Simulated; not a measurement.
# AlH3Cl (doublet): correlated methods under varied settings at distance Al1–H4 along a hydrogen transfer = 1.704 Å

Aim: run AlH3Cl (doublet) at one geometry under a spread of methods and options, and see what each costs and gives.

The runs use an electronic-structure code, Gaussian basis; the settings change from run to run.

13 further runs of the same task are left out: 9 for a known fault of the program, 1 for a mislabelled method, 1 that didn't finish, 2 set aside as unsound or not needed.

## 1. The system

The geometry derives from fragments relaxed apart (PBE0/def2-TZVP) and kept rigid, so it is no stationary point. A hydrogen atom is moved between rigid fragments.

5 atoms, charge 0, spin multiplicity 2.

Atoms are counted from 1 here; the program's logs count them from 0.

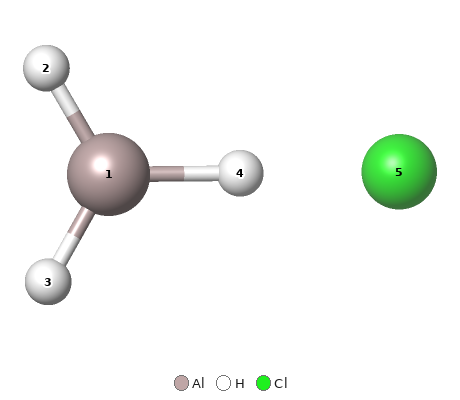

The structure; aluminium light grey, hydrogen white, chlorine green; atoms are numbered from 1 in the order of the file.

Coordinates:

```xyz
5
charge 0, multiplicity 2
Al   -2.03990    0.00000    0.00000
H    -2.83283    1.37338    0.00000
H    -2.83283   -1.37338    0.00000
H    -0.33590    0.00000    0.00000
Cl    1.72310    0.00000    0.00000
```

## 2. MRCISD+Q(1,2)/STO-3G

in.yaml reads:

```yaml
crystal:
  periodic: [false, false, false]
  atoms:
    - {symbol: Al, position_ang: [-2.039903, 0.000000, 0.000000]}
    - {symbol: H, position_ang: [-2.832827, 1.373384, 0.000000]}
    - {symbol: H, position_ang: [-2.832827, -1.373384, 0.000000]}
    - {symbol: H, position_ang: [-0.335903, 0.000000, 0.000000]}
    - {symbol: Cl, position_ang: [1.723097, 0.000000, 0.000000]}
basis:
  gaussian: {orbitals: STO-3G, point_charges: [{charge: -1.00, position_ang: [4.653, 0.783, 0.648]}]}
magnetization: {spin_polarized: false, initial_magnetization: 1}
correlation: {method: fic_mrcisd_q, electrons: all, active_space: {window: {electrons: 1, orbitals: 2}}}
```

Launch:

```
$ dft run in.yaml --threads 1 --pin off --events-out ev --progress --plain --max-ram 2393MiB
```

The program printed:

```text
Functional definition: HF
  name "HF"
  cite "Fock, Z. Phys. 61, 126 (1930) doi:10.1007/BF01340294"
  parent pbe
  exchange = exact_x
  correlation = 0
221 factors; integrals over basis functions are off by at most 2.1e-5 eV
mean field evaluation 1: about -18913.6132 eV, gradient 1.5e1 eV
mean field evaluation 2: about -18913.6276 eV, gradient 1.5e1 eV
mean field evaluation 4: about -18918.4008 eV, gradient 2.2e0 eV
mean field evaluation 8: about -18918.4682 eV, gradient 6.2e-2 eV
mean field evaluation 16: about -18918.0926 eV, gradient 1.3e0 eV
mean field evaluation 32: about -18917.8079 eV, gradient 5.7e0 eV
mean field -18918.46902460 eV, -695.2409132553 hartree, gradient 7.3e-6 eV, S^2 0.750000; 8 other end points of the search recorded, 0 dependent functions left out
reference -18918.46902460 eV, -695.2409132553 hartree; 17, 16 occupied and 4, 5 virtual orbitals, 221 factors
state -18918.46902460 eV, -695.2409132553 hartree
contracted CI cycle   1: correlation 0.00000000 eV, 0.0000000000 hartree, residual 9.59e0 eV
contracted CI cycle   2: correlation -1.66120963 eV, -0.0610483279 hartree, residual 2.87e0 eV
contracted CI cycle   3: correlation -1.74061893 eV, -0.0639665659 hartree, residual 4.64e-1 eV
contracted CI cycle   4: correlation -1.74475873 eV, -0.0641187007 hartree, residual 1.24e-1 eV
contracted CI cycle   5: correlation -1.74519201 eV, -0.0641346233 hartree, residual 3.58e-2 eV
contracted CI cycle   6: correlation -1.74521511 eV, -0.0641354724 hartree, residual 1.31e-2 eV
contracted CI cycle   7: correlation -1.74521784 eV, -0.0641355726 hartree, residual 3.68e-3 eV
contracted CI cycle   8: correlation -1.74521814 eV, -0.0641355838 hartree, residual 1.65e-3 eV
state -18918.46902460 eV, -695.2409132553 hartree; corrected -18920.30161134 eV, -695.3082595758 hartree
WARN: 1 active orbitals are nearly empty or full. The corrections depend on them more than the energy does, and are more stable in an active space without them
Total energy: -18920.30161134 eV, -695.3082595758 hartree
```

Wall time 0.96 s (1 thread of Arm Neoverse N1, shared host).

From the report: 2 determinants; active occupations 1.00, 0.00. The report marks this result as in doubt.

## 3. CCSD/6-31G

Edit in.yaml of step 2 so:

```diff
@@ -9,4 +9,6 @@
 basis:
-  gaussian: {orbitals: STO-3G, point_charges: [{charge: -1.00, position_ang: [4.653, 0.783, 0.648]}]}
+  gaussian: {orbitals: 6-31G}
 magnetization: {spin_polarized: false, initial_magnetization: 1}
-correlation: {method: fic_mrcisd_q, electrons: all, active_space: {window: {electrons: 1, orbitals: 2}}}
+hamiltonian: {xc: {name: PBE}}
+correlation: {method: ccsd, electrons: outside_noble_gas}
+scf: {lower_state_search: off}
```

Same command.

The program printed:

```text
Functional definition: PBE
  name "PBE"
  cite "Perdew, Burke & Ernzerhof, Phys. Rev. Lett. 77, 3865 (1996) doi:10.1103/PhysRevLett.77.3865"
  parent pbe
  parameter kappa = 0.804
  parameter beta = 0.06672455060314922
  exchange = pbe_x(kappa = kappa, mu = beta*pi^2/3)
  correlation = pbe_c(beta = beta)
these checks for a lower state are left out or cut short: stability, starts, cluster_reference, orbital_swaps, neighbouring_geometries, increment
374 factors; integrals over basis functions are off by at most 1.5e-4 eV
mean field evaluation 1: about -19154.6564 eV, gradient 1.4e1 eV
mean field evaluation 2: about -19154.6526 eV, gradient 1.4e1 eV
mean field evaluation 4: about -19154.7631 eV, gradient 1.0e1 eV
mean field evaluation 8: about -19155.4910 eV, gradient 2.1e-1 eV
mean field evaluation 16: about -19155.4913 eV, gradient 5.7e-6 eV
mean field -19155.49126689 eV, -703.9513199999 hartree, gradient 1.9e-6 eV, S^2 0.750000; 0 other end points of the search recorded, 0 dependent functions left out
10 core orbitals not correlated: weight in the atoms' cores, before any rotation towards them, 1.000 or more for the frozen orbitals, at most 0.000 for the correlated occupied ones
reference -19129.60168499 eV, -702.9998954137 hartree; 7, 6 occupied and 15, 16 virtual orbitals, 374 factors
second order -2.30262083 eV of doubles, -0.34870486 eV of singles
cycle   1  -3.03753695 eV  change   -3.9e-1 eV  update   5.6e-2
cycle   2  -3.20987677 eV  change   -1.7e-1 eV  update   2.4e-2
cycle   3  -3.23504653 eV  change   -2.5e-2 eV  update   9.2e-3
cycle   4  -3.23518650 eV  change   -1.4e-4 eV  update   4.3e-3
cycle   5  -3.23481242 eV  change    3.7e-4 eV  update   1.7e-3
cycle   6  -3.23437946 eV  change    4.3e-4 eV  update   6.8e-4
cycle   7  -3.23430375 eV  change    7.6e-5 eV  update   2.6e-4
cycle   8  -3.23435251 eV  change   -4.9e-5 eV  update   1.1e-4
cycle   9  -3.23435237 eV  change    1.4e-7 eV  update   4.3e-5
cycle  10  -3.23434339 eV  change    9.0e-6 eV  update   1.5e-5
Total energy: -19132.83602838 eV, -703.1187553410 hartree
Checks for a lower state left out: stability, starts, cluster_reference, orbital_swaps, neighbouring_geometries, increment
```

Run time: 1.5 s. Hardware: 1 thread of Arm Neoverse N1, shared host.

From the report: correlation -3.2343 eV; T1 0.037; largest double amplitude 0.04. The orbitals are Kohn-Sham ones, so correlation energy and T1 don't compare with those on Hartree-Fock orbitals.

## 4. CISD/cc-pVDZ

Edit in.yaml of step 3 so:

```diff
@@ -9,6 +9,6 @@
 basis:
-  gaussian: {orbitals: 6-31G}
+  gaussian: {orbitals: cc-pVDZ}
 magnetization: {spin_polarized: false, initial_magnetization: 1}
-hamiltonian: {xc: {name: PBE}}
-correlation: {method: ccsd, electrons: outside_noble_gas}
+correlation: {active_space: {ras: {orbitals: [6, 1, 34], electrons: 13, max_holes: 2, max_particles: 2}, fixed_orbitals: true}}
 scf: {lower_state_search: off}
+output: {forces: true}
```

Launched as before.

The program printed:

```text
Functional definition: HF
  name "HF"
  cite "Fock, Z. Phys. 61, 126 (1930) doi:10.1007/BF01340294"
  parent pbe
  exchange = exact_x
  correlation = 0
these checks for a lower state are left out or cut short: starts, cluster_reference, orbital_swaps, neighbouring_geometries, increment
502 factors; integrals over basis functions are off by at most 1.8e-3 eV
mean field evaluation 1: about -19129.5603 eV, gradient 1.5e1 eV
mean field evaluation 2: about -19129.5614 eV, gradient 1.5e1 eV
mean field evaluation 4: about -19131.8203 eV, gradient 3.6e0 eV
mean field evaluation 8: about -19132.0851 eV, gradient 1.1e-1 eV
mean field -19132.08526728 eV, -703.0911653793 hartree, gradient 1.1e-6 eV, S^2 0.750000; 0 other end points of the search recorded, 0 dependent functions left out
reference -19132.08526728 eV, -703.0911653793 hartree; 17, 16 occupied and 34, 35 virtual orbitals, 502 factors
state -19138.08176252 eV, -703.3115325150 hartree
the calculation of the forces begins
Total energy: -19138.08176252 eV, -703.3115325150 hartree
Atom 0 at    -2.039903     0.000000     0.000000 Å, force     0.656712     0.000000    -0.000000 eV/Å
Atom 1 at    -2.832827     1.373384     0.000000 Å, force     0.154719    -0.032443    -0.000000 eV/Å
Atom 2 at    -2.832827    -1.373384     0.000000 Å, force     0.154719     0.032443     0.000000 eV/Å
Atom 3 at    -0.335903     0.000000     0.000000 Å, force    -0.821655     0.000000     0.000000 eV/Å
Atom 4 at     1.723097     0.000000     0.000000 Å, force    -0.144495    -0.000000    -0.000000 eV/Å
Dipole moment:    -0.384222    -0.000000     0.000000 e Å
Checks for a lower state left out: starts, cluster_reference, orbital_swaps, neighbouring_geometries, increment
```

It took 10 s on 1 thread of Arm Neoverse N1, shared host.

From the report: 29,323 determinants.

## 5. CCSDT(Q)/B on UHF/STO-3G

in.yaml reads:

```yaml
crystal:
  periodic: [false, false, false]
  atoms:
    - {symbol: Al, position_ang: [-2.039903, 0.000000, 0.000000]}
    - {symbol: H, position_ang: [-2.832827, 1.373384, 0.000000]}
    - {symbol: H, position_ang: [-2.832827, -1.373384, 0.000000]}
    - {symbol: H, position_ang: [-0.335903, 0.000000, 0.000000]}
    - {symbol: Cl, position_ang: [1.723097, 0.000000, 0.000000]}
basis:
  gaussian: {orbitals: STO-3G}
magnetization: {spin_polarized: true, initial_magnetization: 1}
correlation: {method: ccsdt_q_b, electrons: outside_noble_gas}
output: {forces: true}
```

Same command.

The program printed:

```text
Functional definition: HF
  name "HF"
  cite "Fock, Z. Phys. 61, 126 (1930) doi:10.1007/BF01340294"
  parent pbe
  exchange = exact_x
  correlation = 0
331 factors; integrals over basis functions are off by at most 3.3e-8 eV
mean field evaluation 1: about -18914.4914 eV, gradient 1.2e1 eV
mean field evaluation 2: about -18914.5038 eV, gradient 1.2e1 eV
mean field evaluation 4: about -18918.1381 eV, gradient 3.1e0 eV
mean field evaluation 8: about -18918.5323 eV, gradient 3.6e-4 eV
mean field evaluation 16: about -18918.1275 eV, gradient 3.1e0 eV
mean field evaluation 32: about -18917.7563 eV, gradient 6.2e-5 eV
mean field evaluation 64: about -18917.7575 eV, gradient 2.0e-3 eV
mean field evaluation 96: about -18917.7641 eV, gradient 3.8e-1 eV
mean field evaluation 128: about -18912.4561 eV, gradient 5.6e0 eV
mean field evaluation 160: about -18917.7636 eV, gradient 5.9e-4 eV
mean field -18918.52625832 eV, -695.2430165556 hartree, gradient 3.0e-6 eV, S^2 0.755688; 12 other end points of the search recorded, 0 dependent functions left out
determinant -18918.52625832 eV, -695.2430165556 hartree, with singles and doubles -18920.09123986 eV, -695.3005285665 hartree
determinant -18917.76359785 eV, -695.2149893002 hartree, with singles and doubles -18919.34874721 eV, -695.2732424649 hartree
determinant -18917.75634962 eV, -695.2147229327 hartree, with singles and doubles -18919.34182751 eV, -695.2729881705 hartree
10 core orbitals not correlated: weight in the atoms' cores, before any rotation towards them, 0.999 or more for the frozen orbitals, at most 0.000 for the correlated occupied ones
reference -18918.52625832 eV, -695.2430165556 hartree; 7, 6 occupied and 4, 5 virtual orbitals, 331 factors
second order -1.02885647 eV of doubles, -0.00000000 eV of singles
cycle   1  -1.36281686 eV  change   -3.3e-1 eV  update   5.3e-2
cycle   2  -1.57522513 eV  change   -2.1e-1 eV  update   2.3e-2
cycle   3  -1.58183657 eV  change   -6.6e-3 eV  update   5.0e-3
cycle   4  -1.58562864 eV  change   -3.8e-3 eV  update   2.1e-3
cycle   5  -1.58517041 eV  change    4.6e-4 eV  update   1.0e-3
cycle   6  -1.58496553 eV  change    2.0e-4 eV  update   3.9e-4
cycle   7  -1.58523212 eV  change   -2.7e-4 eV  update   1.5e-4
cycle   8  -1.58533792 eV  change   -1.1e-4 eV  update   6.5e-5
cycle   9  -1.58532431 eV  change    1.4e-5 eV  update   2.2e-5
cycle  10  -1.58532287 eV  change    1.4e-6 eV  update   9.0e-6
cycle  11  -1.58532088 eV  change    2.0e-6 eV  update   3.3e-6
cycle  12  -1.58532229 eV  change   -1.4e-6 eV  update   1.9e-6
cycle  13  -1.58532298 eV  change   -6.9e-7 eV  update   1.6e-6
cycle  14  -1.58532309 eV  change   -1.1e-7 eV  update   8.3e-7
cycle  15  -1.58532307 eV  change    1.8e-8 eV  update   4.7e-7
cycle  16  -1.58532300 eV  change    6.9e-8 eV  update   2.3e-7
perturbative correction -0.00016690 eV, -0.0000061334 hartree
the calculation of the forces begins
Total energy: -18920.11174822 eV, -695.3012822348 hartree
Atom 0 at    -2.039903     0.000000     0.000000 Å, force     0.932467     0.000000     0.000000 eV/Å
Atom 1 at    -2.832827     1.373384     0.000000 Å, force     0.909096    -1.371383     0.000000 eV/Å
Atom 2 at    -2.832827    -1.373384     0.000000 Å, force     0.909096     1.371383    -0.000000 eV/Å
Atom 3 at    -0.335903     0.000000     0.000000 Å, force    -2.611773     0.000000    -0.000000 eV/Å
Atom 4 at     1.723097     0.000000     0.000000 Å, force    -0.138887     0.000000     0.000000 eV/Å
Dipole moment:    -0.334554     0.000000     0.000000 e Å
```

Run time: 15 s. Hardware: 1 thread of Arm Neoverse N1, shared host; peak memory 0.28 GiB.

From the report: ⟨S²⟩ of the determinant 0.756 (pure doublet: 0.75); correlation -1.5855 eV; T1 0.007; largest double amplitude 0.07.

## 6. All runs side by side

Where basis and cores are those of an earlier UCCSDT(Q)/cc-pVDZ run (-19138.7314 eV), and the state is the same kind, the miss against it is given. † marks a result that the program doubts.

```
                                         level         correlated  functions  energy (eV)  from UCCSDT(Q) (meV)    time
MRCISD+Q(1,2)/STO-3G (beside a point charge) †                all         21  -18920.3016                        0.96 s
                  CCSD/6-31G (on PBE orbitals)  outside noble gas         32  -19132.8360                         1.5 s
                                  CISD/cc-pVDZ  outside noble gas         51  -19138.0818                 649.7    10 s
                      CCSDT(Q)/B on UHF/STO-3G  outside noble gas         21  -18920.1117                          15 s
```

## 7. Results

```
quantity                                                   value
    runs                                                       4
quickest  MRCISD+Q(1,2)/STO-3G (beside a point charge) †, 0.96 s
 slowest                          CCSDT(Q)/B on UHF/STO-3G, 15 s
```

**Reading.** Total energies in different bases, with other cores or another treatment of relativity can't be set against each other. CCSDT(Q)/B on UHF/STO-3G took 16 times as long as MRCISD+Q(1,2)/STO-3G (beside a point charge) †; the jobs differ in more than the method.
